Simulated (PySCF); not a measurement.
**P2H4: fields and orbitals**

For P2H4, the scripts below localise its valence orbitals, see where an electron leaves and enters and pull one bond apart with RHF, UHF and CASSCF.

Method: levels as typed in each script, gas phase, geometry from GFN2-xTB; program: PySCF 2.14.0.

### 1 Starting geometry

6 atoms, charge 0, spin multiplicity 1.

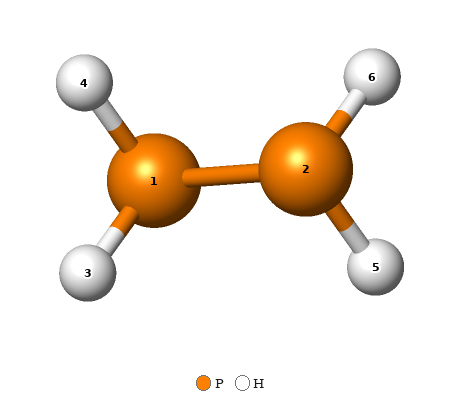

The structure; phosphorus orange, hydrogen white; atoms are numbered from 1 in the order of the file.

As a file:

```
P     1.0688    0.0000   -0.1302
P    -1.0688    0.0000    0.1302
H     1.2785    1.0034    0.8165
H     1.2785   -1.0033    0.8165
H    -1.2785    1.0034   -0.8165
H    -1.2785   -1.0033   -0.8165
```

### 2 Localised orbitals (LDA (SVWN)/def2-svp)

Input file input.py:

```python
import numpy as np
from pyscf import gto, scf, dft, lo
from pyscf.data.elements import chemcore

def solve(mol, dm0=None, hcore=None):
    mf = (dft.UKS if mol.spin else dft.RKS)(mol, xc='svwn')
    mf.grids.level = 3
    mf = mf.density_fit(auxbasis='def2-universal-jkfit')
    mf.conv_tol, mf.max_cycle = 1e-8, 80
    if hcore is not None:
        mf.get_hcore = lambda *args: hcore
    mf.kernel(dm0)
    if not mf.converged:
        mf = mf.newton().run(mf.mo_coeff, mf.mo_occ, max_cycle=30)
    assert mf.converged, 'SCF not converged'
    return mf

mol = gto.M(atom='''
P      1.06878     0.00000    -0.13022
P     -1.06878     0.00000     0.13022
H      1.27850     1.00341     0.81645
H      1.27850    -1.00335     0.81645
H     -1.27850     1.00341    -0.81645
H     -1.27850    -1.00335    -0.81645
''', basis='def2-svp', charge=0, spin=0, verbose=4)
mf = solve(mol)
occ_all = mf.mo_coeff[:, mf.mo_occ > 0]
occ = occ_all[:, chemcore(mol):]
pm = lo.PM(mol, occ, pop_method='meta_lowdin')
loc = pm.kernel()
for _ in range(5):
    new, stable = pm.stability_jacobi(return_status=True)
    if stable:
        break
    loc = pm.kernel(new)
fock, s = mf.get_fock(), mf.get_ovlp()
ortho = lo.orth_ao(mol, 'meta_lowdin')
labels = mol.ao_labels(fmt=None)
vir = loc[:, :0]
both = np.hstack([loc, vir])
p = (ortho.T @ s @ both) ** 2
pop = np.array([p[[l[0] == a for l in labels]].sum(0) for a in range(mol.natm)])
spd = np.array([[p[[l[0] == a and l[2][-1] == k for l in labels]].sum(0) for k in 'spd'] for a in range(mol.natm)])
eps = np.einsum('pi,pq,qi->i', both, fock, both)
for i in np.argsort(eps):
    top = np.argsort(-pop[:, i])[:3]
    print('%3d %s %9.4f Eh ' % (i + 1, 'occ' if i < loc.shape[1] else 'vir', eps[i]), '  '.join('%s%d %.3f' % (mol.atom_symbol(a), a + 1, pop[a, i]) for a in top))
np.savez('result.npz', c=both, nocc=loc.shape[1], pop=pop, spd=spd, eps=eps, e=mf.e_tot)
```

Run with:

```bash
$ OMP_NUM_THREADS=1 python input.py
```

Output:

```text
[ENV] PYSCF_TMPDIR <dir>
[ENV] PYSCF_MAX_MEMORY 1375
[INPUT] verbose = 4
[INPUT] num. atoms = 6
[INPUT] num. electrons = 34
[INPUT] charge = 0
[INPUT] spin (= nelec alpha-beta = 2S) = 0
[INPUT] symmetry False subgroup None
[INPUT] Mole.unit = angstrom
[INPUT] Symbol           X                Y                Z      unit          X                Y                Z       unit  Magmom
[INPUT]  1 P      1.068780000000   0.000000000000  -0.130220000000 AA    2.019701487413   0.000000000000  -0.246080135941 Bohr   0.0
[INPUT]  2 P     -1.068780000000   0.000000000000   0.130220000000 AA   -2.019701487413   0.000000000000   0.246080135941 Bohr   0.0
[INPUT]  3 H      1.278500000000   1.003410000000   0.816450000000 AA    2.416014850256   1.896170090650   1.542866894401 Bohr   0.0
[INPUT]  4 H      1.278500000000  -1.003350000000   0.816450000000 AA    2.416014850256  -1.896056707082   1.542866894401 Bohr   0.0
[INPUT]  5 H     -1.278500000000   1.003410000000  -0.816450000000 AA   -2.416014850256   1.896170090650  -1.542866894401 Bohr   0.0
[INPUT]  6 H     -1.278500000000  -1.003350000000  -0.816450000000 AA   -2.416014850256  -1.896056707082  -1.542866894401 Bohr   0.0

nuclear repulsion = 91.2259895394151
number of shells = 28
number of NR pGTOs = 100
number of NR cGTOs = 56
basis = def2-svp
ecp = {}

******** <class 'pyscf.df.df_jk.DFRKS'> ********
method = DFRKS
initial guess = minao
damping factor = 0
level_shift factor = 0
DIIS = <class 'pyscf.scf.diis.CDIIS'>
diis_start_cycle = 1
diis_space = 8
diis_damp = 0
SCF conv_tol = 1e-08
SCF conv_tol_grad = None
SCF max_cycles = 80
direct_scf = False
XC library pyscf.dft.libxc version 7.0.0
    S. Lehtola, C. Steigemann, M. J.T. Oliveira, and M. A.L. Marques.,  SoftwareX 7, 1–5 (2018)
XC functionals = svwn
    P. A. M. Dirac.,  Math. Proc. Cambridge Philos. Soc. 26, 376 (1930)
    F. Bloch.,  Z. Phys. 57, 545 (1929)
    S. H. Vosko, L. Wilk, and M. Nusair.,  Can. J. Phys. 58, 1200 (1980)
radial grids:
    Treutler-Ahlrichs [JCP 102, 346 (1995); DOI:10.1063/1.469408] (M4) radial grids

becke partition: Becke, JCP 88, 2547 (1988); DOI:10.1063/1.454033
pruning grids: <function nwchem_prune at 0x762d78581f80>
grids dens level: 3
symmetrized grids: False
atomic radii adjust function: <function treutler_atomic_radii_adjust at 0x762d78582480>
small_rho_cutoff = 0
Set gradient conv threshold to 0.0001
Initial guess from minao.
tot grids = 77592
init E= -682.291147063272
  HOMO = -0.255804983582848  LUMO = -0.0553335520578  gap/eV = 5.45511
cycle= 1 E= -682.306280417747  delta_E= -0.0151  |g|= 0.151  |ddm|= 2.18
  HOMO = -0.182214748628011  LUMO = 0.0091037361622397  gap/eV = 5.20604
cycle= 2 E= -682.307539913583  delta_E= -0.00126  |g|= 0.147  |ddm|= 0.777
  HOMO = -0.207164855568985  LUMO = -0.0158021815949403  gap/eV = 5.20724
cycle= 3 E= -682.315015920599  delta_E= -0.00748  |g|= 0.0249  |ddm|= 0.372
  HOMO = -0.20794662735091  LUMO = -0.0159546389177829  gap/eV = 5.22437
cycle= 4 E= -682.315203897845  delta_E= -0.000188  |g|= 0.00797  |ddm|= 0.0435
  HOMO = -0.207861546202948  LUMO = -0.0157977942038925  gap/eV = 5.22632
cycle= 5 E= -682.315228766034  delta_E= -2.49e-05  |g|= 0.000331  |ddm|= 0.0125
  HOMO = -0.207870399713278  LUMO = -0.015801375192888  gap/eV = 5.22646
cycle= 6 E= -682.31522881072  delta_E= -4.47e-08  |g|= 6.48e-05  |ddm|= 0.000558
  HOMO = -0.207865054411589  LUMO = -0.0158021289321595  gap/eV = 5.22630
cycle= 7 E= -682.315228812447  delta_E= -1.73e-09  |g|= 7.61e-06  |ddm|= 0.000129
  HOMO = -0.20786771347477  LUMO = -0.0158036468460776  gap/eV = 5.22633
Extra cycle  E= -682.315228812458  delta_E= -1.1e-11  |g|= 5.02e-06  |ddm|= 2.46e-05
converged SCF energy = -682.315228812458

******** <class 'pyscf.lo.pipek.PipekMezey'> ********
conv_tol = 1e-06
conv_tol_grad = None
max_cycle = 100
max_stepsize = 0.05
max_iters = 20
kf_interval = 5
kf_trust_region = 5
ah_start_tol = 1000000000.0
ah_start_cycle = 1
ah_level_shift = 0
ah_conv_tol = 1e-12
ah_lindep = 1e-14
ah_max_cycle = 40
ah_trust_region = 3
init_guess = atomic
algorithm = ciah
pop_method = meta_lowdin
exponent = 2
Set conv_tol_grad to 0.000316228
Init f(x)= 3.4231344776632  |g|= 0.736355
macro= 1  f(x)= 3.9641882179432  delta_f= 0.541054  |g|= 0.630369  4 KF 20 Hx
macro= 2  f(x)= 4.3712182534571  delta_f= 0.40703  |g|= 0.729072  3 KF 20 Hx
macro= 3  f(x)= 4.4558216651359  delta_f= 0.0846034  |g|= 0.0623613  3 KF 8 Hx
macro= 4  f(x)= 4.4559966948169  delta_f= 0.00017503  |g|= 0.000104972  2 KF 4 Hx
macro= 5  f(x)= 4.4559966948169  delta_f= 4.44089e-15  |g|= 2.58011e-05  1 KF 1 Hx
macro X = 5  f(x)= 4.4559966948169  |g|= 2.58011e-05  10 intor 13 KF 53 Hx
PipekMezey is stable in the Jacobi stability analysis
  2 occ   -0.4090 Eh  P1 0.517  H4 0.477  P2 0.003
  5 occ   -0.4090 Eh  P2 0.517  H6 0.477  P1 0.003
  3 occ   -0.4090 Eh  P1 0.517  H3 0.477  P2 0.003
  4 occ   -0.4090 Eh  P2 0.517  H5 0.477  P1 0.003
  1 occ   -0.3979 Eh  P2 0.499  P1 0.499  H4 0.001
  7 occ   -0.3345 Eh  P2 0.995  P1 0.003  H3 0.001
  6 occ   -0.3345 Eh  P1 0.995  P2 0.003  H5 0.001
```

Run time: 5.1 s. Hardware: 1 thread of Intel Xeon Platinum 8259CL at 2.50GHz (Skylake/Cascade Lake), shared host; peak memory 0.18 GiB.

### 3 What the saved matrices give

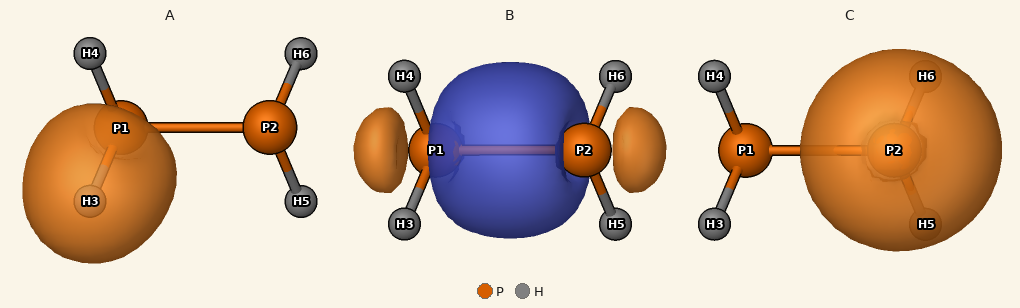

Pipek–Mezey orbitals, occupied; each surface holds about 80 % of the orbital's density. Energies are diagonal elements of the Fock matrix.

Name the orbitals, with their atomic make-up and energies.

By panel:
- A: σ bond P1–H3 (P1 52 %, H3 48 %; −11.1 eV)
- B: σ bond P2–P1 (P2 50 %, P1 50 %; −10.8 eV)
- C: lone pair on P2 (sp0.7-type) (P2 100 %; −9.1 eV)

Pipek–Mezey orbitals, occupied:

- σ bond P1–H4 (P1 52 %, H4 48 %; −11.1 eV)
- σ bond P2–H6 (P2 52 %, H6 48 %; −11.1 eV)
- σ bond P1–H3 (P1 52 %, H3 48 %; −11.1 eV)
- σ bond P2–H5 (P2 52 %, H5 48 %; −11.1 eV)
- σ bond P2–P1 (P2 50 %, P1 50 %; −10.8 eV)
- lone pair on P2 (sp0.7-type) (P2 100 %; −9.1 eV)
- lone pair on P1 (sp0.7-type) (P1 100 %; −9.1 eV)

### 4 Removing and adding an electron (PBE0/6-31+g*)

Input file input.py:

```python
import numpy as np
from pyscf import gto, scf, dft
from pyscf.scf import atom_ks, atom_hf
from scipy.linalg import block_diag

def solve(mol, dm0=None, hcore=None):
    mf = (dft.UKS if mol.spin else dft.RKS)(mol, xc='pbe0')
    mf.grids.level = 3
    mf = mf.density_fit(auxbasis='def2-universal-jkfit')
    mf.conv_tol, mf.max_cycle = 1e-8, 80
    if hcore is not None:
        mf.get_hcore = lambda *args: hcore
    mf.kernel(dm0)
    if not mf.converged:
        mf = mf.newton().run(mf.mo_coeff, mf.mo_occ, max_cycle=30)
    assert mf.converged, 'SCF not converged'
    return mf

mol = gto.M(atom='''
P      1.06878     0.00000    -0.13022
P     -1.06878     0.00000     0.13022
H      1.27850     1.00341     0.81645
H      1.27850    -1.00335     0.81645
H     -1.27850     1.00341    -0.81645
H     -1.27850    -1.00335    -0.81645
''', basis='6-31+g*', charge=0, spin=0, verbose=4)
mf = solve(mol)
out = dict(e0=mf.e_tot, dm0=mf.make_rdm1(), c=mf.mo_coeff, occ=mf.mo_occ, eps=mf.mo_energy)
for name, dq, spin in [('cation', 1, 1), ('anion', -1, 1)]:
    ion = mol.copy().set(charge=mol.charge + dq, spin=spin).build()
    mi = solve(ion)
    if spin and dq > 0 and mol.nao < 130:
        c, _, stable, _ = mi.stability(return_status=True)
        if not stable:
            mi = solve(ion, mi.make_rdm1(c, mi.mo_occ))
    print(name, 'vertical energy change / eV', (mi.e_tot - mf.e_tot) * 27.211386)
    out.update({'e_' + name: mi.e_tot, 'dm_' + name: mi.make_rdm1(), 's2_' + name: mi.spin_square()[0], 'eps_' + name: mi.mo_energy, 'occ_' + name: mi.mo_occ})
# spherically averaged free atoms, for the promolecule
atm = atom_ks.get_atm_nrks(mol, xc='pbe0')
pro = block_diag(*[(atm[a[0]][2] * atm[a[0]][3]) @ atm[a[0]][2].T for a in mol._atom])
np.savez('result.npz', pro=pro, **out)
```

Run with:

```bash
$ OMP_NUM_THREADS=1 python input.py
```

Output:

```text
[ENV] PYSCF_TMPDIR <dir>
[ENV] PYSCF_MAX_MEMORY 1375
[INPUT] verbose = 4
[INPUT] num. atoms = 6
[INPUT] num. electrons = 34
[INPUT] charge = 0
[INPUT] spin (= nelec alpha-beta = 2S) = 0
[INPUT] symmetry False subgroup None
[INPUT] Mole.unit = angstrom
[INPUT] Symbol           X                Y                Z      unit          X                Y                Z       unit  Magmom
[INPUT]  1 P      1.068780000000   0.000000000000  -0.130220000000 AA    2.019701487413   0.000000000000  -0.246080135941 Bohr   0.0
[INPUT]  2 P     -1.068780000000   0.000000000000   0.130220000000 AA   -2.019701487413   0.000000000000   0.246080135941 Bohr   0.0
[INPUT]  3 H      1.278500000000   1.003410000000   0.816450000000 AA    2.416014850256   1.896170090650   1.542866894401 Bohr   0.0
[INPUT]  4 H      1.278500000000  -1.003350000000   0.816450000000 AA    2.416014850256  -1.896056707082   1.542866894401 Bohr   0.0
[INPUT]  5 H     -1.278500000000   1.003410000000  -0.816450000000 AA   -2.416014850256   1.896170090650  -1.542866894401 Bohr   0.0
[INPUT]  6 H     -1.278500000000  -1.003350000000  -0.816450000000 AA   -2.416014850256  -1.896056707082  -1.542866894401 Bohr   0.0

nuclear repulsion = 91.2259895394151
number of shells = 28
number of NR pGTOs = 126
number of NR cGTOs = 52
basis = 6-31+g*
ecp = {}

******** <class 'pyscf.df.df_jk.DFRKS'> ********
method = DFRKS
initial guess = minao
damping factor = 0
level_shift factor = 0
DIIS = <class 'pyscf.scf.diis.CDIIS'>
diis_start_cycle = 1
diis_space = 8
diis_damp = 0
SCF conv_tol = 1e-08
SCF conv_tol_grad = None
SCF max_cycles = 80
direct_scf = False
XC library pyscf.dft.libxc version 7.0.0
    S. Lehtola, C. Steigemann, M. J.T. Oliveira, and M. A.L. Marques.,  SoftwareX 7, 1–5 (2018)
XC functionals = pbe0
    C. Adamo and V. Barone.,  J. Chem. Phys. 110, 6158 (1999)
    M. Ernzerhof and G. E. Scuseria.,  J. Chem. Phys. 110, 5029 (1999)
radial grids:
    Treutler-Ahlrichs [JCP 102, 346 (1995); DOI:10.1063/1.469408] (M4) radial grids

becke partition: Becke, JCP 88, 2547 (1988); DOI:10.1063/1.454033
pruning grids: <function nwchem_prune at 0x7021afd4df80>
grids dens level: 3
symmetrized grids: False
atomic radii adjust function: <function treutler_atomic_radii_adjust at 0x7021afd4e480>
small_rho_cutoff = 0
Set gradient conv threshold to 0.0001
Initial guess from minao.
tot grids = 77592
******** <class 'pyscf.df.df.DF'> ********
auxbasis = def2-universal-jkfit
init E= -684.772920871599
[... the frontier-level lines of each cycle are left out ...]
cycle= 1 E= -684.780799936272  delta_E= -0.00788  |g|= 0.0859  |ddm|= 2.13
cycle= 2 E= -684.78360602972  delta_E= -0.00281  |g|= 0.0546  |ddm|= 0.323
cycle= 3 E= -684.784682411575  delta_E= -0.00108  |g|= 0.0087  |ddm|= 0.106
cycle= 4 E= -684.784705568801  delta_E= -2.32e-05  |g|= 0.00324  |ddm|= 0.0177
cycle= 5 E= -684.784709414543  delta_E= -3.85e-06  |g|= 0.000224  |ddm|= 0.00535
cycle= 6 E= -684.784709433726  delta_E= -1.92e-08  |g|= 3.62e-05  |ddm|= 0.000436
cycle= 7 E= -684.784709434283  delta_E= -5.57e-10  |g|= 2.81e-06  |ddm|= 9.34e-05
Extra cycle  E= -684.784709434287  delta_E= -3.98e-12  |g|= 9.5e-07  |ddm|= 1.28e-05
converged SCF energy = -684.784709434287

******** <class 'pyscf.df.df_jk.DFUKS'> ********
method = DFUKS
initial guess = minao
damping factor = 0
level_shift factor = 0
DIIS = <class 'pyscf.scf.diis.CDIIS'>
diis_start_cycle = 1
diis_space = 8
diis_damp = 0
SCF conv_tol = 1e-08
SCF conv_tol_grad = None
SCF max_cycles = 80
direct_scf = False
number electrons alpha = 17  beta = 16
XC library pyscf.dft.libxc version 7.0.0
    S. Lehtola, C. Steigemann, M. J.T. Oliveira, and M. A.L. Marques.,  SoftwareX 7, 1–5 (2018)
XC functionals = pbe0
    C. Adamo and V. Barone.,  J. Chem. Phys. 110, 6158 (1999)
    M. Ernzerhof and G. E. Scuseria.,  J. Chem. Phys. 110, 5029 (1999)
radial grids:
    Treutler-Ahlrichs [JCP 102, 346 (1995); DOI:10.1063/1.469408] (M4) radial grids

becke partition: Becke, JCP 88, 2547 (1988); DOI:10.1063/1.454033
pruning grids: <function nwchem_prune at 0x7021afd4df80>
grids dens level: 3
symmetrized grids: False
atomic radii adjust function: <function treutler_atomic_radii_adjust at 0x7021afd4e480>
small_rho_cutoff = 0
Set gradient conv threshold to 0.0001
tot grids = 77592
******** <class 'pyscf.df.df.DF'> ********
auxbasis = def2-universal-jkfit
init E= -684.772920871599


cycle= 1 E= -684.438941281163  delta_E= 0.334  |g|= 0.121  |ddm|= 1.51
cycle= 2 E= -684.45020054829  delta_E= -0.0113  |g|= 0.0721  |ddm|= 0.356
cycle= 3 E= -684.454007350803  delta_E= -0.00381  |g|= 0.0125  |ddm|= 0.142
cycle= 4 E= -684.454194420731  delta_E= -0.000187  |g|= 0.00368  |ddm|= 0.0269
cycle= 5 E= -684.454225368772  delta_E= -3.09e-05  |g|= 0.00141  |ddm|= 0.0126
cycle= 6 E= -684.454231091001  delta_E= -5.72e-06  |g|= 0.000409  |ddm|= 0.00616
cycle= 7 E= -684.454231655024  delta_E= -5.64e-07  |g|= 9.34e-05  |ddm|= 0.00229
cycle= 8 E= -684.454231672513  delta_E= -1.75e-08  |g|= 1.86e-05  |ddm|= 0.000355
cycle= 9 E= -684.454231673339  delta_E= -8.26e-10  |g|= 4.83e-06  |ddm|= 7.15e-05
Extra cycle  E= -684.454231673392  delta_E= -5.32e-11  |g|= 2.29e-06  |ddm|= 1.41e-05
converged SCF energy = -684.454231673392  <S^2> = 0.76076922  2S+1 = 2.0107404
uhf_internal: lowest eigs of H = [0.19951546 0.23172623 0.26896658]
<class 'pyscf.df.df_jk.DFUKS'> wavefunction is stable in the internal stability analysis
cation vertical energy change / eV 8.992757916122024

******** <class 'pyscf.df.df_jk.DFUKS'> ********
method = DFUKS
initial guess = minao
damping factor = 0
level_shift factor = 0
DIIS = <class 'pyscf.scf.diis.CDIIS'>
diis_start_cycle = 1
diis_space = 8
diis_damp = 0
SCF conv_tol = 1e-08
SCF conv_tol_grad = None
SCF max_cycles = 80
direct_scf = False
number electrons alpha = 18  beta = 17
XC library pyscf.dft.libxc version 7.0.0
    S. Lehtola, C. Steigemann, M. J.T. Oliveira, and M. A.L. Marques.,  SoftwareX 7, 1–5 (2018)
XC functionals = pbe0
    C. Adamo and V. Barone.,  J. Chem. Phys. 110, 6158 (1999)
    M. Ernzerhof and G. E. Scuseria.,  J. Chem. Phys. 110, 5029 (1999)
radial grids:
    Treutler-Ahlrichs [JCP 102, 346 (1995); DOI:10.1063/1.469408] (M4) radial grids

becke partition: Becke, JCP 88, 2547 (1988); DOI:10.1063/1.454033
pruning grids: <function nwchem_prune at 0x7021afd4df80>
grids dens level: 3
symmetrized grids: False
atomic radii adjust function: <function treutler_atomic_radii_adjust at 0x7021afd4e480>
small_rho_cutoff = 0
Set gradient conv threshold to 0.0001
tot grids = 77592
******** <class 'pyscf.df.df.DF'> ********
auxbasis = def2-universal-jkfit
init E= -684.772920871599


cycle= 1 E= -684.694157905858  delta_E= 0.0788  |g|= 0.189  |ddm|= 5.36
cycle= 2 E= -684.698837004163  delta_E= -0.00468  |g|= 0.251  |ddm|=   31
cycle= 3 E= -684.749062556675  delta_E= -0.0502  |g|= 0.0325  |ddm|= 7.93
cycle= 4 E= -684.750182680291  delta_E= -0.00112  |g|= 0.0164  |ddm|=  3.4
cycle= 5 E= -684.750556644445  delta_E= -0.000374  |g|= 0.00444  |ddm|= 2.02
cycle= 6 E= -684.750613057309  delta_E= -5.64e-05  |g|= 0.000559  |ddm|= 1.31
cycle= 7 E= -684.750614258959  delta_E= -1.2e-06  |g|= 0.000129  |ddm|= 0.087
cycle= 8 E= -684.750614299291  delta_E= -4.03e-08  |g|= 3.39e-05  |ddm|= 0.0169
cycle= 9 E= -684.750614303124  delta_E= -3.83e-09  |g|= 5.72e-06  |ddm|= 0.0169
Extra cycle  E= -684.750614303389  delta_E= -2.65e-10  |g|= 2.83e-06  |ddm|= 0.00422
converged SCF energy = -684.750614303389  <S^2> = 0.75178153  2S+1 = 2.0017807
anion vertical energy change / eV 0.9277757675978648
Spherically averaged atomic KS for {'P', 'H'}

******** <class 'pyscf.scf.atom_ks.AtomSphAverageRKS'> ********
method = AtomSphAverageRKS
initial guess = vsap
damping factor = 0
level_shift factor = 0
diis_start_cycle = 1
diis_space = 12
SCF conv_tol = 1e-09
SCF conv_tol_grad = None
SCF max_cycles = 50
direct_scf = True
direct_scf_tol = 1e-13
XC library pyscf.dft.libxc version 7.0.0
    S. Lehtola, C. Steigemann, M. J.T. Oliveira, and M. A.L. Marques.,  SoftwareX 7, 1–5 (2018)
XC functionals = pbe0
    C. Adamo and V. Barone.,  J. Chem. Phys. 110, 6158 (1999)
    M. Ernzerhof and G. E. Scuseria.,  J. Chem. Phys. 110, 5029 (1999)
radial grids:
    Treutler-Ahlrichs [JCP 102, 346 (1995); DOI:10.1063/1.469408] (M4) radial grids

becke partition: Becke, JCP 88, 2547 (1988); DOI:10.1063/1.454033
pruning grids: <function nwchem_prune at 0x7021afd4df80>
grids dens level: 3
symmetrized grids: False
atomic radii adjust function: <function treutler_atomic_radii_adjust at 0x7021afd4e480>
User specified grid scheme (100, 434)
small_rho_cutoff = 0
Set gradient conv threshold to 3.16228e-05
tot grids = 24272
init E= -249.748005164317
cycle= 1 E= -249.751595620609  delta_E= -0.00359  |g|=    0  |ddm|= 0.225
cycle= 2 E= -249.752189556527  delta_E= -0.000594  |g|=    0  |ddm|= 0.127
cycle= 3 E= -249.752364561836  delta_E= -0.000175  |g|=    0  |ddm|= 0.0605
cycle= 4 E= -249.752399440743  delta_E= -3.49e-05  |g|=    0  |ddm|= 0.0296
cycle= 5 E= -249.752409754501  delta_E= -1.03e-05  |g|=    0  |ddm|= 0.0147
cycle= 6 E= -249.752411755456  delta_E= -2e-06  |g|=    0  |ddm|= 0.00705
cycle= 7 E= -249.752412345378  delta_E= -5.9e-07  |g|=    0  |ddm|= 0.00352
cycle= 8 E= -249.752412460039  delta_E= -1.15e-07  |g|=    0  |ddm|= 0.00169
cycle= 9 E= -249.75241249382  delta_E= -3.38e-08  |g|=    0  |ddm|= 0.000843
cycle= 10 E= -249.752412500389  delta_E= -6.57e-09  |g|=    0  |ddm|= 0.000404
cycle= 11 E= -249.752412502323  delta_E= -1.93e-09  |g|=    0  |ddm|= 0.000202
cycle= 12 E= -249.752412502827  delta_E= -5.03e-10  |g|=    0  |ddm|= 5.32e-05
Extra cycle  E= -249.752412502837  delta_E= -9.89e-12  |g|=    0  |ddm|= 1.57e-05
Atomic HF for atom  P  converged. SCF energy = -249.752412502837

******** <class 'pyscf.scf.atom_ks.AtomSphAverageRKS'> ********
method = AtomSphAverageRKS
initial guess = vsap
damping factor = 0
level_shift factor = 0
diis_start_cycle = 1
diis_space = 12
SCF conv_tol = 1e-09
SCF conv_tol_grad = None
SCF max_cycles = 50
direct_scf = True
direct_scf_tol = 1e-13
XC library pyscf.dft.libxc version 7.0.0
    S. Lehtola, C. Steigemann, M. J.T. Oliveira, and M. A.L. Marques.,  SoftwareX 7, 1–5 (2018)
XC functionals = pbe0
    C. Adamo and V. Barone.,  J. Chem. Phys. 110, 6158 (1999)
    M. Ernzerhof and G. E. Scuseria.,  J. Chem. Phys. 110, 5029 (1999)
radial grids:
    Treutler-Ahlrichs [JCP 102, 346 (1995); DOI:10.1063/1.469408] (M4) radial grids

becke partition: Becke, JCP 88, 2547 (1988); DOI:10.1063/1.454033
pruning grids: <function nwchem_prune at 0x7021afd4df80>
grids dens level: 3
symmetrized grids: False
atomic radii adjust function: <function treutler_atomic_radii_adjust at 0x7021afd4e480>
User specified grid scheme (100, 434)
small_rho_cutoff = 0
Set gradient conv threshold to 3.16228e-05
tot grids = 26240
init E= 90.7987395516694
cycle= 1 E= 90.7943708039416  delta_E= -0.00437  |g|=    0  |ddm|= 0.135
cycle= 2 E= 90.7943697555682  delta_E= -1.05e-06  |g|=    0  |ddm|= 0.00206
cycle= 3 E= 90.7943697546744  delta_E= -8.94e-10  |g|=    0  |ddm|= 6.02e-05
Extra cycle  E= 90.7943697546737  delta_E= -7.53e-13  |g|=    0  |ddm|= 1.74e-06
Atomic HF for atom  H  converged. SCF energy = 90.7943697546737
```

It took 38 s on 1 thread of Intel Xeon Platinum 8259CL at 2.50GHz (Skylake/Cascade Lake), shared host; peak memory 0.35 GiB.

The free atoms at the end serve only for the promolecule density; their printed energies are not used.

### 5 Analysis of result.npz

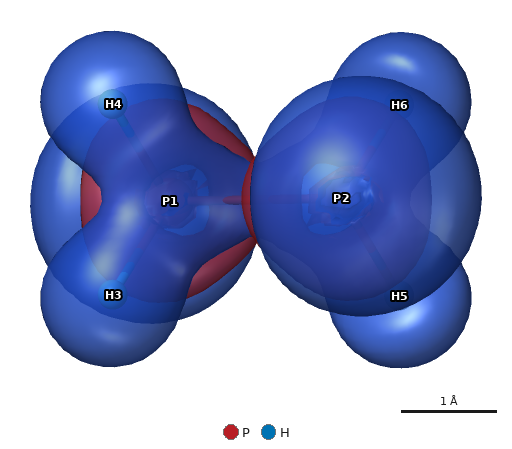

Fukui function f⁻ = ρ(N) − ρ(N−1) at fixed geometry, surfaces at ±0.015 e/Å³ (blue positive, red negative).

Which atoms respond most to the removal of an electron?

f⁻ (Hirshfeld-condensed), largest first: P1 and P2 (0.36 each) and H3, H4, H5 and H6 (0.07 each); the vertical ionisation energy is 8.99 eV. Orbital relaxation makes it negative in places (0.12 e in all).

| atom | f⁻ | charge |
| --- | --- | --- |
| P1 | +0.36 | +0.01 |
| P2 | +0.36 | +0.01 |
| H3 | +0.07 | −0.01 |
| H4 | +0.07 | −0.01 |
| H5 | +0.07 | −0.01 |
| H6 | +0.07 | −0.01 |

[end of part 1 of 2]
